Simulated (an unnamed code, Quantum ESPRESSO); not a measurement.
# GdTl (Pm-3m): what goes wrong in a phonon run

Wanted: the program's answer to mistakes in the inputs for GdTl (Pm-3m).

Calculated with Quantum ESPRESSO 7.5; DFT PBEsol, scalar-relativistic, plane waves, PseudoDojo norm-conserving, 4f in core pseudopotentials.

**1. Set-up**

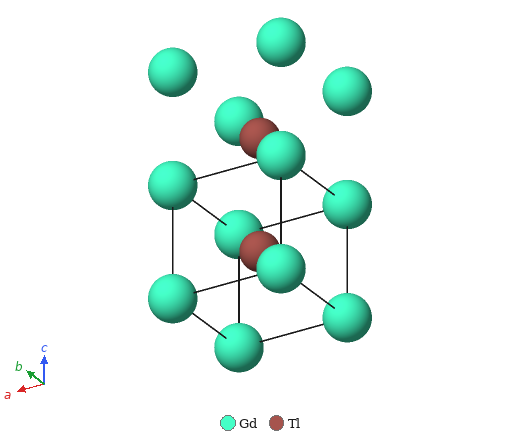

Start, viewed from a free direction; gadolinium teal, thallium brown. 1×1×2 cells are drawn. Some periodic images of atoms are drawn too.

**2. Self-consistent run for the response**

The response is built on this ground state, so it is converged far tighter than an energy would need. Occupations are smeared.

Contents of scf.in:

```
 &control
    calculation='scf',
    prefix='x',
    outdir='./tmp',
    pseudo_dir='./pseudo',
    tprnfor=.true.,
    tstress=.true.,
 /
 &system
    ibrav=1,
    celldm(1)=7.09905158,
    nat=2,
    ntyp=2,
    ecutwfc=54.0,
    input_dft='pbesol',
    occupations='smearing',
    smearing='mv',
    degauss=0.02,
 /
 &electrons
    conv_thr=1.0d-12,
    mixing_beta=0.7,
    electron_maxstep=100,
 /
ATOMIC_SPECIES
 Gd    157.2500  Gd.upf
 Tl    204.3800  Tl.upf
ATOMIC_POSITIONS crystal
 Gd     0.000000000   0.000000000   0.000000000
 Tl     0.500000000   0.500000000   0.500000000
K_POINTS automatic
 8 8 8 0 0 0
```

The run is started by

```bash
$ OMP_NUM_THREADS=1 mpirun -n 4 pw.x -nk 4 -in scf.in > scf.out
```

The program printed:

```text
[banners, grids, parts of the stress and lines that vanish by symmetry left out]
Program PWSCF v.7.5
     IMPORTANT: XC functional enforced from input :
     Exchange-correlation= PBESOL
                           (   1   4  10   8   0   0   0)
[...]
kinetic-energy cutoff     =      54.0000  Ry
     charge density cutoff     =     216.0000  Ry
     scf convergence threshold =      1.0E-12
[...]
Exchange-correlation= PBESOL
                           (   1   4  10   8   0   0   0)
[...]
48 Sym. Ops., with inversion, found
[...]
number of k points=    35  Marzari-Vanderbilt smearing, width (Ry)=  0.0200
[...]
c_bands:  1 eigenvalues not converged
[...]
End of self-consistent calculation
[...]
the Fermi energy is    12.6155 ev
!    total energy              =    -204.47603707 Ry
[...]
convergence has been achieved in  12 iterations
[...]
atom    1 type  1   force =     0.00000000    0.00000000    0.00000000
     atom    2 type  2   force =     0.00000000    0.00000000    0.00000000
     Total force =     0.000000     Total SCF correction =     0.000000
[...]
total   stress  (Ry/bohr**3)                   (kbar)     P=       -0.43
[...]
XML data file, charge density, pseudopotentials, collected wavefunctions

   JOB DONE.
```

It took 8.4 s on 4 MPI ranks of Arm Neoverse V2, shared host; 33 s of CPU time.

This step gave:

```yaml
volume_per_atom: 26.51 Å³
pressure: -0.04300 GPa
gap_on_the_k_mesh: 0 eV
```

The cell stands at -0.043 GPa, close enough for phonons.

**3. Linear response at Γ**

At q = 0 one unit cell holds all displacements; symmetry groups them into irreducible representations that are solved one by one. With smeared occupations no response to a homogeneous field can be asked.

Contents of ph.in:

```
phonons
 &inputph
    prefix='x',
    outdir='./tmp',
    fildyn='g.dyn',
    tr2_ph=1.0d-18,
    alpha_mix(1)=0.4,
    nmix_ph=8,
 /
0.000000000 0.000000000 0.000000000
```

The run is started by

```bash
$ OMP_NUM_THREADS=1 mpirun -n 4 ph.x -nk 4 -in ph.in > ph.out
```

The program printed:

```text
[banners, grids, parts of the stress and lines that vanish by symmetry left out]
[banner, memory and clock lines left out]
Program PHONON v.7.5

     ./tmp/x.save/

     IMPORTANT: XC functional enforced from input :
     Exchange-correlation= PBESOL
                           (   1   4  10   8   0   0   0)
     Any further DFT definition will be discarded
     Please, verify this is what you really want

     G-vector sticks info

     Reading collected, re-writing distributed wavefunctions in ./tmp/

     Number and degeneracy of irreps per q-point
       N         xq(1)         xq(2)         xq(3)   N irreps
       1   0.000000000   0.000000000   0.000000000       2
        3   3

     Calculation of q =    0.0000000   0.0000000   0.0000000

     phonons

     bravais-lattice index     =            1
     lattice parameter (alat)  =       7.0991  a.u.
     unit-cell volume          =     357.7676 (a.u.)^3
     number of atoms/cell      =            2
     number of atomic types    =            2
     kinetic-energy cut-off    =      54.0000  Ry
     charge density cut-off    =     216.0000  Ry
     convergence threshold     =      1.0E-18
     beta                      =       0.4000
     number of iterations used =            8
     Exchange-correlation= PBESOL
                           (   1   4  10   8   0   0   0)

     celldm(1)=    7.09905  celldm(2)=    0.00000  celldm(3)=    0.00000
     celldm(4)=    0.00000  celldm(5)=    0.00000  celldm(6)=    0.00000

     crystal axes: (cart. coord. in units of alat)
               a(1) = (  1.0000  0.0000  0.0000 )
               a(2) = (  0.0000  1.0000  0.0000 )
               a(3) = (  0.0000  0.0000  1.0000 )

     reciprocal axes: (cart. coord. in units 2 pi/alat)
               b(1) = (  1.0000  0.0000  0.0000 )
               b(2) = (  0.0000  1.0000  0.0000 )
               b(3) = (  0.0000  0.0000  1.0000 )

     Atoms inside the unit cell:

     Cartesian axes

     site n.  atom      mass           positions (alat units)
        1  Gd    157.2500   tau(    1) = (    0.00000    0.00000    0.00000  )
        2  Tl    204.3800   tau(    2) = (    0.50000    0.50000    0.50000  )

     Computing dynamical matrix for
                    q = (   0.0000000   0.0000000   0.0000000 )

     49 Sym.Ops. (with q -> -q+G )

     G cutoff =  275.7368  (  19213 G-vectors)     FFT grid: ( 36, 36, 36)

     number of k points=    35  Marzari-Vanderbilt smearing, width (Ry)=  0.0200
                       cart. coord. in units 2pi/alat
        k(    1) = (   0.0000000   0.0000000   0.0000000), wk =   0.0039062
        k(    2) = (   0.0000000   0.0000000   0.1250000), wk =   0.0234375
        k(    3) = (   0.0000000   0.0000000   0.2500000), wk =   0.0234375
        [... further k-points left out ...]

     PseudoPot. # 1 for Gd read from file:
     ./pseudo/Gd.upf
     Pseudo is Norm-conserving + core correction, Zval = 11.0
     Using radial grid of 1776 points,  7 beta functions with:
                l(1) =   0
                l(2) =   0
                l(3) =   1
                l(4) =   1
                l(5) =   2
                l(6) =   2
                l(7) =   3

     PseudoPot. # 2 for Tl read from file:
     ./pseudo/Tl.upf
     Pseudo is Norm-conserving + core correction, Zval = 13.0
     Using radial grid of 2008 points,  6 beta functions with:
                l(1) =   0
                l(2) =   0
                l(3) =   1
                l(4) =   1
                l(5) =   2
                l(6) =   2

     Mode symmetry, O_h (m-3m)  point group:

     Atomic displacements:
     There are    2 irreducible representations

     Representation     1      3 modes -  To be done

     Representation     2      3 modes -  To be done

     Alpha used in Ewald sum =   2.1000

     Representation #   1 modes #   1   2   3

     Self-consistent Calculation
      thresh= 1.000E-02 alpha_mix =  0.400 |ddv_scf|^2 =  3.575E-06
      thresh= 1.891E-04 alpha_mix =  0.400 |ddv_scf|^2 =  1.475E-08
      thresh= 1.215E-05 alpha_mix =  0.400 |ddv_scf|^2 =  3.251E-09
      thresh= 5.702E-06 alpha_mix =  0.400 |ddv_scf|^2 =  1.125E-10
      thresh= 1.061E-06 alpha_mix =  0.400 |ddv_scf|^2 =  5.551E-12
      thresh= 2.356E-07 alpha_mix =  0.400 |ddv_scf|^2 =  1.160E-13
      thresh= 3.406E-08 alpha_mix =  0.400 |ddv_scf|^2 =  2.288E-14
      thresh= 1.513E-08 alpha_mix =  0.400 |ddv_scf|^2 =  1.391E-16
      thresh= 1.179E-09 alpha_mix =  0.400 |ddv_scf|^2 =  7.924E-19

     End of self-consistent calculation

     Convergence has been achieved

     Representation #   2 modes #   4   5   6

     Self-consistent Calculation
      thresh= 1.000E-02 alpha_mix =  0.400 |ddv_scf|^2 =  1.134E-06
      thresh= 1.065E-04 alpha_mix =  0.400 |ddv_scf|^2 =  4.212E-08
      thresh= 2.052E-05 alpha_mix =  0.400 |ddv_scf|^2 =  2.900E-09
      thresh= 5.386E-06 alpha_mix =  0.400 |ddv_scf|^2 =  2.484E-10
      thresh= 1.576E-06 alpha_mix =  0.400 |ddv_scf|^2 =  2.364E-12
      thresh= 1.538E-07 alpha_mix =  0.400 |ddv_scf|^2 =  5.538E-14
      thresh= 2.353E-08 alpha_mix =  0.400 |ddv_scf|^2 =  1.018E-14
      thresh= 1.009E-08 alpha_mix =  0.400 |ddv_scf|^2 =  6.148E-17
      thresh= 7.841E-10 alpha_mix =  0.400 |ddv_scf|^2 =  7.413E-19

     End of self-consistent calculation

     Convergence has been achieved

     Number of q in the star =    1
     List of q in the star:
          1   0.000000000   0.000000000   0.000000000

     Diagonalizing the dynamical matrix

     q = (    0.000000000   0.000000000   0.000000000 )

 **************************************************************************
     freq (    1) =      -0.141315 [THz] =      -4.713777 [cm-1]
     freq (    2) =      -0.141315 [THz] =      -4.713777 [cm-1]
     freq (    3) =      -0.141315 [THz] =      -4.713777 [cm-1]
     freq (    4) =       2.528886 [THz] =      84.354565 [cm-1]
     freq (    5) =       2.528886 [THz] =      84.354565 [cm-1]
     freq (    6) =       2.528886 [THz] =      84.354565 [cm-1]
 **************************************************************************

     Mode symmetry, O_h (m-3m)  point group:

     freq (   1-   3) =         -4.7  [cm-1]   --> T_1u G_15  G_4- I
     freq (   4-   6) =         84.4  [cm-1]   --> T_1u G_15  G_4- I
```

It took 95 s on 4 MPI ranks; 6.3 min of CPU time.

Read from the output:

```yaml
largest_acoustic_frequency_at_the_zone_centre_before_the_sum_rule: -4.71 cm⁻¹
highest_optical_zone_centre_mode_no_lo_to_term: 84.35 cm⁻¹
lowest_optical_zone_centre_mode: 84.35 cm⁻¹
```

The acoustic modes at Γ come out as far as 4.7 cm⁻¹ from zero, where they should vanish, a small numerical error.

**4. Zone-centre response: no wavevector line**

It starts from a fresh copy of the ground state of step 2.

Contents of ph.in:

```
phonons
 &inputph
    prefix='x',
    outdir='./tmp',
    fildyn='b.dyn',
    tr2_ph=1.0d-18,
    alpha_mix(1)=0.4,
    nmix_ph=8,
 /
```

The program printed:

```text
[banner, memory and clock lines left out]
Program PHONON v.7.5

 %%%%%%%%%%%%%%%%%%%%%%%%%%%%%%%%%%%%%%%%%%%%%%%%%%%%%%%%%%%%%%%%%%%%%%%%%%%%%%
     Error in routine phq_readin (1):
     reading xq
 %%%%%%%%%%%%%%%%%%%%%%%%%%%%%%%%%%%%%%%%%%%%%%%%%%%%%%%%%%%%%%%%%%%%%%%%%%%%%%

     stopping ...
[abort message of the MPI launcher left out]
[abort message of the MPI launcher left out]
```

Run time: 0.75 s. Hardware: 4 MPI ranks.

The program refused the input: “Error in routine phq_readin (1): reading xq”.

The fault: no wavevector line.

Without ldisp the wavevector has to follow the namelist.

**5. Summary of results**

| Quantity | Value |
| --- | --- |
| No wavevector line (ph.x) | refused: Error in routine phq_readin (1): reading xq |

An error message ends the chain for no wavevector line.

[Host names and launcher messages were left out of these logs when they were recorded.]

[Logs are printed without paths, hosts, clocks, repeated set-up lines and the standing remarks that a program may print on its own settings, such as how far it seeks lower states.]

[Hosts, paths, dates, database ids (printed as entryN), source tags and the programs' standing remarks are cut or masked in the printed files.]
